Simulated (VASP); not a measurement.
# Dielectric function of KBr

What does the band structure of KBr give for its optical response? The cell is of the rock-salt type, one of the forms listed for this formula. The start is a cell from a database of measured crystal structures.

Calculated with VASP 6.6.1; PBE; plane waves and PAW (Br, K_sv), in the first sound run; inputs show where later runs differ.

## 1. The starting structure

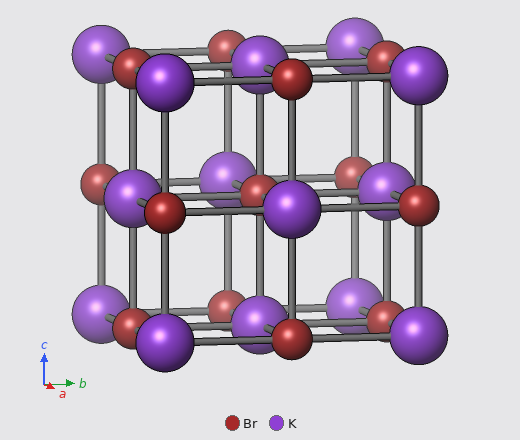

Start, viewed slightly off an axis; bromine red, potassium purple. This picture shows the conventional cell, with its axes. Some periodic images of atoms are drawn too.

## 2. Ground state

The ground state comes first.

The input, INCAR:

```
SYSTEM = KBr
PREC = Accurate
ENCUT = 400
EDIFF = 1E-07
NELM = 100
ISMEAR = 0
SIGMA = 0.05
LREAL = .FALSE.
ALGO = Normal
GGA = PE
NBANDS = 14
LORBIT = 11
LWAVE = .FALSE.
LCHARG = .FALSE.
KPAR = 4
```

The input, POSCAR:

```
KBr
1.0
    0.0000000000      3.3000000000      3.3000000000
    3.3000000000      0.0000000000      3.3000000000
    3.3000000000      3.3000000000      0.0000000000
Br K
1 1
Direct
    0.5000000000      0.5000000000      0.5000000000
    0.0000000000      0.0000000000      0.0000000000
```

The input, KPOINTS:

```
Automatic mesh
0
Gamma
6 6 6
0 0 0
```

PAW data sets: Br and K_sv (PBE family, release 64).

The run is started by

```
> mpirun -np 4 vasp_std
```

Log:

```text
[banner, memory and clock lines left out]
running    4 mpi-ranks, on    1 nodes
 distrk:  each k-point on    1 cores,    4 groups
 distr:  one band on    1 cores,    1 groups

 POSCAR found type information on POSCAR BrK
 POSCAR found :  2 types and       2 ions
 LDA part: xc-table for (Slater+PW92), standard interpolation
 POSCAR, INCAR and KPOINTS ok, starting setup
 FFT: planning ... GRIDC
 FFT: planning ... GRID_SOFT
 FFT: planning ... GRID
 WAVECAR not read
 entering main loop
       N       E                     dE             d eps       ncg     rms          rms(c)
DAV:   1     0.869547614272E+02    0.86955E+02   -0.60108E+03   448   0.819E+02
DAV:   2    -0.765888158227E+00   -0.87721E+02   -0.83210E+02   578   0.216E+02
DAV:   3    -0.617891490669E+01   -0.54130E+01   -0.53894E+01   600   0.492E+01
DAV:   4    -0.638580197688E+01   -0.20689E+00   -0.20683E+00   682   0.872E+00
DAV:   5    -0.638764899901E+01   -0.18470E-02   -0.18470E-02   588   0.890E-01    0.313E+00
DAV:   6    -0.621594301246E+01    0.17171E+00   -0.24435E-01   544   0.238E+00    0.230E+00
DAV:   7    -0.620457795162E+01    0.11365E-01   -0.11939E-01   592   0.183E+00    0.104E+00
DAV:   8    -0.621359667928E+01   -0.90187E-02   -0.13056E-02   514   0.834E-01    0.117E-01
DAV:   9    -0.621435116654E+01   -0.75449E-03   -0.73782E-04   604   0.167E-01    0.785E-02
DAV:  10    -0.621470196106E+01   -0.35079E-03   -0.38546E-04   448   0.118E-01    0.134E-02
DAV:  11    -0.621471036311E+01   -0.84020E-05   -0.21726E-05   620   0.262E-02    0.448E-03
DAV:  12    -0.621471311871E+01   -0.27556E-05   -0.40103E-06   454   0.139E-02    0.296E-03
DAV:  13    -0.621471310760E+01    0.11106E-07   -0.23295E-07   610   0.270E-03
   1 F= -.62147131E+01 E0= -.62147131E+01  d E =-.481156E-18
```

Wall time 2.6 s (4 MPI ranks of Intel Xeon 6975P-C (Granite Rapids), shared host); peak memory 0.61 GiB.

Lines that name or quote the potential files are left out of all logs, and their timing lines are given in words.

OUTCAR, selected parts (step 2):

```text
ion  position               nearest neighbor table
   1  0.500  0.500  0.500-   2 3.30   2 3.30   2 3.30   2 3.30   2 3.30   2 3.30
   2  0.000  0.000  0.000-   1 3.30   1 3.30   1 3.30   1 3.30   1 3.30   1 3.30

  LATTYP: Found a face centered cubic cell.
 ALAT       =     6.6000000000

 Subroutine GETGRP returns: Found 48 space group operations
 (whereof 48 operations were pure point group operations)

The static configuration has the point symmetry O_h .

 Found     16 irreducible k-points:

   k-points           NKPTS =     16   k-points in BZ     NKDIM =     16   number of bands    NBANDS=     14

   dimension x,y,z NGX =    30 NGY =   30 NGZ =   30
   dimension x,y,z NGXF=    60 NGYF=   60 NGZF=   60

   ENCUT  =  400.0 eV  29.40 Ry    5.42 a.u.   7.61  7.61  7.61*2*pi/ulx,y,z

   NELECT =      16.0000    total number of electrons

 k-points in reciprocal lattice and weights: Automatic mesh
   0.00000000  0.00000000  0.00000000       0.005
   0.16666667  0.00000000  0.00000000       0.037
   0.33333333  0.00000000  0.00000000       0.037
   0.50000000  0.00000000  0.00000000       0.019
   0.16666667  0.16666667  0.00000000       0.028
   0.33333333  0.16666667  0.00000000       0.111
   0.50000000  0.16666667  0.00000000       0.111
  -0.33333333  0.16666667  0.00000000       0.111
  -0.16666667  0.16666667  0.00000000       0.056
[...]
-0.33333333  0.33333333  0.16666667       0.111
  -0.33333333  0.50000000  0.16666667       0.056

 average (electrostatic) potential at core
       1 -64.7634       2 -36.7938

 E-fermi :  -1.4473

 k-point     1 :       0.0000    0.0000    0.0000
  band No.  band energies     occupation
    ...
      4     -12.9984      2.00000
      5     -12.9984      2.00000
      6      -1.7403      2.00000
      7      -1.7403      2.00000
      8      -1.7403      2.00000
      9       2.6932      0.00000
     10       5.8639      0.00000
     11       5.8639      0.00000
     12       5.8639      0.00000
     13       6.6871      0.00000
    ...

 k-point     2 :       0.1667    0.0000    0.0000
  band No.  band energies     occupation
    ...
      4     -12.9998      2.00000
      5     -12.9297      2.00000
      6      -2.1060      2.00000
      7      -1.8288      2.00000
      8      -1.8288      2.00000
      9       3.3493      0.00000
     10       5.7244      0.00000
     11       6.1884      0.00000
     12       6.1884      0.00000
     13       7.0451      0.00000
    ...

 k-point     3 :       0.3333    0.0000    0.0000
  band No.  band energies     occupation
    ...
      4     -13.0026      2.00000
      5     -12.8062      2.00000
      6      -2.6788      2.00000
      7      -1.9948      2.00000
      8      -1.9948      2.00000
      9       4.4582      0.00000
     10       5.9785      0.00000
     11       7.0565      0.00000
     12       7.0565      0.00000
     13       7.9468      0.00000
    ...

  Total        0.3313623      0.3313623      0.3313623      0.0000000      0.0000000      0.0000000
  in kB        7.3865531      7.3865531      7.3865531      0.0000000      0.0000000      0.0000000
  external PRESSURE =       7.3865531 kB  Pullay stress =       0.0000000 kB

  energy-cutoff  :      400.00
  volume of cell :       71.87
      direct lattice vectors                 reciprocal lattice vectors
     0.000000000  3.300000000  3.300000000    -0.151515152  0.151515152  0.151515152
     3.300000000  0.000000000  3.300000000     0.151515152 -0.151515152  0.151515152
     3.300000000  3.300000000  0.000000000     0.151515152  0.151515152 -0.151515152

 POSITION                                       TOTAL-FORCE (eV/Angst)
 -----------------------------------------------------------------------------------
      3.30000      3.30000      3.30000         0.000000      0.000000      0.000000
      0.00000      0.00000      0.00000        -0.000000     -0.000000     -0.000000
 -----------------------------------------------------------------------------------
    total drift:                               -0.000000      0.000000      0.000000

  FREE ENERGIE OF THE ION-ELECTRON SYSTEM (eV)
  ---------------------------------------------------
  free  energy   TOTEN  =        -6.2147131076 eV

  energy  without entropy=       -6.2147131076  energy(sigma->0) =       -6.21471311

 total charge
# of ion       s       p       d       tot
------------------------------------------
    1        1.599   3.304   0.001   4.904
    2        1.957   5.579   0.025   7.560
--------------------------------------------------
tot          3.556   8.882   0.025  12.464

[... 3 further parts left out ...]
```

The gap is read on the k-mesh alone, so it is an upper bound where the band edges lie off the mesh.

This step gave:

```
free energy (TOTEN)            : -6.215 eV
Fermi energy                   : -1.447 eV
pressure                       : 0.7387 GPa
gap on the k-mesh              : 4.434 eV
least direct gap on the k-mesh : 4.434 eV
```

The cell has a gap of 4.43 eV on this mesh. Spin-orbit coupling is left out, which can shift or reorder these edges.

## 3. Spectrum

LOPTICS sums the direct transitions; the mesh is finer and NBANDS larger than for the ground state.

Edit INCAR of step 2 so:

```diff
@@ -10,4 +10,3 @@
 GGA = PE
-NBANDS = 14
-LORBIT = 11
+NBANDS = 40
 LWAVE = .FALSE.
@@ -15 +14,4 @@
 KPAR = 4
+LOPTICS = .TRUE.
+NEDOS = 2000
+CSHIFT = 0.1
```

POSCAR is that of step 2.

The input, KPOINTS:

```
Automatic mesh
0
Gamma
9 9 9
0 0 0
```

The run is started by

```
> mpirun -np 4 vasp_std
```

Log:

```text
[... set-up lines as in an earlier step ...]
 entering main loop
       N       E                     dE             d eps       ncg     rms          rms(c)
DAV:   1     0.103983482138E+03    0.10398E+03   -0.47657E+03  2800   0.289E+02
DAV:   2    -0.226284310504E+01   -0.10625E+03   -0.97332E+02  3440   0.109E+02
DAV:   3    -0.629512327515E+01   -0.40323E+01   -0.39944E+01  3616   0.188E+01
DAV:   4    -0.638748153550E+01   -0.92358E-01   -0.92268E-01  3792   0.229E+00
DAV:   5    -0.638772102164E+01   -0.23949E-03   -0.23948E-03  3520   0.114E-01    0.313E+00
DAV:   6    -0.621554453822E+01    0.17218E+00   -0.34116E-02  3392   0.826E-01    0.229E+00
DAV:   7    -0.620546914833E+01    0.10075E-01   -0.39668E-02  3560   0.687E-01    0.101E+00
DAV:   8    -0.621345874135E+01   -0.79896E-02   -0.61669E-03  3352   0.278E-01    0.954E-02
DAV:   9    -0.621439524950E+01   -0.93651E-03   -0.41992E-04  3528   0.740E-02    0.708E-02
DAV:  10    -0.621471253930E+01   -0.31729E-03   -0.18160E-04  3256   0.392E-02    0.111E-02
DAV:  11    -0.621473477262E+01   -0.22233E-04   -0.14643E-05  3512   0.111E-02    0.368E-03
DAV:  12    -0.621473635777E+01   -0.15852E-05   -0.10578E-06  3312   0.307E-03    0.247E-03
DAV:  13    -0.621473624582E+01    0.11195E-06   -0.45982E-08  3568   0.635E-04    0.757E-04
DAV:  14    -0.621473632425E+01   -0.78424E-07   -0.69736E-09  3008   0.248E-04
   1 F= -.62147363E+01 E0= -.62147363E+01  d E =-.341545E-11
 optical routines
 imaginary and real dielectric function
 recalculating local potential from charge density
 direction            1
 direction            2
 direction            3
```

Wall time 8.4 s (4 MPI ranks); peak memory 0.85 GiB.

Parts of OUTCAR (step 3):

```text
The static configuration has the point symmetry O_h .

 Found     35 irreducible k-points:

   k-points           NKPTS =     35   k-points in BZ     NKDIM =     35   number of bands    NBANDS=     40

   NELECT =      16.0000    total number of electrons

 E-fermi :  -1.5320

 k-point     1 :       0.0000    0.0000    0.0000
  band No.  band energies     occupation
    ...
      4     -12.9983      2.00000
      5     -12.9983      2.00000
      6      -1.7402      2.00000
      7      -1.7402      2.00000
      8      -1.7402      2.00000
      9       2.6932      0.00000
     10       5.8639      0.00000
     11       5.8639      0.00000
     12       5.8639      0.00000
     13       6.6872      0.00000
    ...

 k-point     2 :       0.1111    0.0000    0.0000
  band No.  band energies     occupation
    ...
      4     -12.9990      2.00000
      5     -12.9654      2.00000
      6      -1.9209      2.00000
      7      -1.7822      2.00000
      8      -1.7822      2.00000
      9       3.0082      0.00000
     10       5.7781      0.00000
     11       6.0109      0.00000
     12       6.0109      0.00000
     13       6.8488      0.00000
    ...

  Total        0.3303328      0.3303328      0.3303328     -0.0000000      0.0000000     -0.0000000
  in kB        7.3636040      7.3636040      7.3636040     -0.0000000      0.0000000     -0.0000000
  external PRESSURE =       7.3636040 kB  Pullay stress =       0.0000000 kB

 POSITION                                       TOTAL-FORCE (eV/Angst)
 -----------------------------------------------------------------------------------
      3.30000      3.30000      3.30000         0.000000     -0.000000      0.000000
      0.00000      0.00000      0.00000        -0.000000      0.000000     -0.000000
 -----------------------------------------------------------------------------------
    total drift:                               -0.000000      0.000000      0.000000

  FREE ENERGIE OF THE ION-ELECTRON SYSTEM (eV)
  ---------------------------------------------------
  free  energy   TOTEN  =        -6.2147363242 eV

  energy  without entropy=       -6.2147363242  energy(sigma->0) =       -6.21473632

 plasma frequency squared (from intraband transitions) (eV^2)
  --------------------------------------------------------------------------------------
       0.000      -0.000       0.000
      -0.000       0.000       0.000
      -0.000      -0.000       0.000

[... 6 parts as in an earlier step ...]

[... 6 further parts left out ...]
```

These are independent-particle spectra without excitons or local fields, and fine structure depends on the mesh and on CSHIFT.

This step gave:

```
Fermi energy                   : -1.532 eV
pressure                       : 0.7364 GPa
gap on the k-mesh              : 4.433 eV
least direct gap on the k-mesh : 4.433 eV
```

The imaginary dielectric function, xx has structure finer than the step of the table below, so its rows give means over 1 eV, whole bins alone (the curve runs from 0 to 25.0 eV). Peaks (eV: height): 6.9: 4.98, 9.4: 4.45, 14.9: 1.86, 20.8: 2.07, 22.3: 1.66.

Absorption under the direct gap is the tail of the CSHIFT broadening, and fine structure depends on the mesh. Table of imaginary dielectric function, xx by photon energy; means over each step:

```
photon energy (eV)  imaginary dielectric function, xx
                 1                            0.00540
                 2                             0.0124
                 3                             0.0247
                 4                             0.0823
                 5                              0.617
                 6                               1.60
                 7                               3.85
                 8                               2.63
                 9                               3.50
                10                               3.01
                11                               1.20
                12                              0.880
                13                              0.663
                14                              0.729
                15                               1.58
                16                              0.656
                17                              0.420
                18                              0.892
                19                              0.827
                20                               1.16
                21                               1.66
                22                               1.31
                23                              0.869
                24                              0.406
```

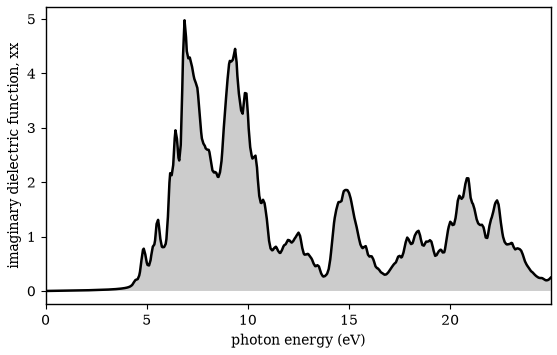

Imaginary dielectric function, xx against photon energy.

Real dielectric function, xx against photon energy:

```
photon energy (eV)  real dielectric function, xx
               0.0                          2.82
               2.5                          3.00
               5.0                          3.80
               7.5                          1.62
              10.0                        -0.652
              12.5                         0.527
              15.0                         0.541
              17.5                          1.20
              20.0                          1.40
              22.5                        -0.324
```

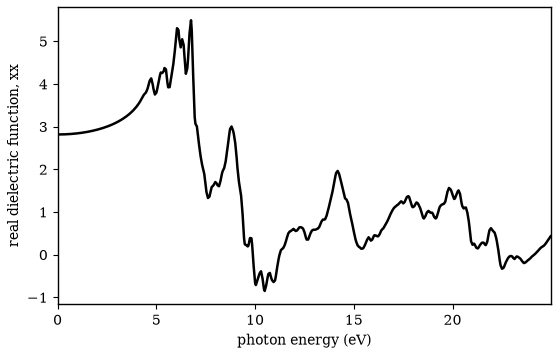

Real dielectric function, xx against photon energy.

(Part 1 of 3 ends here.)

[Lines on the potential files, build, host, timing and source positions are cut from VASP's logs without a mark.]

[Logs are printed without paths, hosts, clocks, repeated set-up lines and the standing remarks that a program may print on its own settings, such as how far it seeks lower states.]

[Hosts, paths, dates, database ids (printed as entryN), source tags and the programs' standing remarks are cut or masked in the printed files.]
